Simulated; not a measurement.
# How the atoms sit in ZnCu₂SiTe₄

ZnCu₂SiTe₄, tetragonal, space group I4̄2m (No. 121), with a = 5.867 Å and c = 11.638 Å. This is the relaxed structure, by PBEsol with D3(BJ) dispersion.

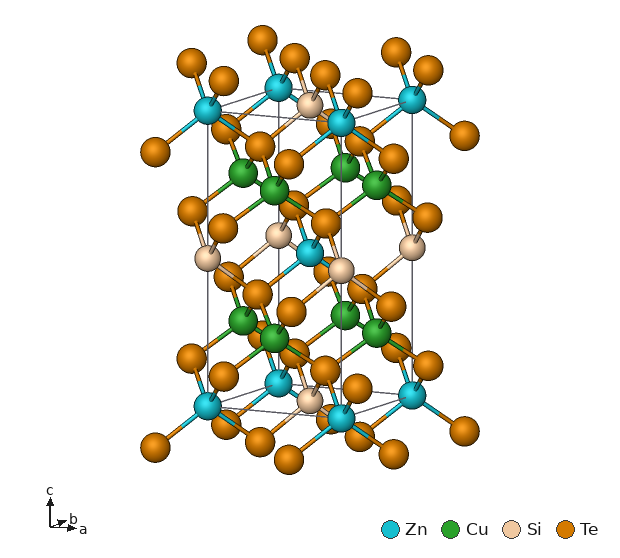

The frame is the conventional cell. Atoms beyond the cell are drawn where they complete the neighbours of those inside.

## Read from the plot

1. By how many Te atoms is Zn surrounded, and in which shape?
2. How many Te atoms surround each Cu, and how are they arranged?
3. And seen from Si: to which atoms is it bound?
4. And seen from Te: to which atoms is it bound?

## Answers

1. Four Te, at the corners of a regular tetrahedron, 2.61 Å away.
2. Four Te, at the corners of a tetrahedron, 2.50 Å away.
3. To four Te.
4. To two Cu, one Si and one Zn.

Whether ZnCu₂SiTe₄ takes this structure at room conditions isn't tested here.

Run time: 83 s on 4 threads of AMD EPYC 9R14 (Zen 4), shared host (cell relaxation, PBEsol+D3(BJ), ZnCu2SiTe4, 8 atoms, k-mesh 8×8×8, cutoff 420 eV).
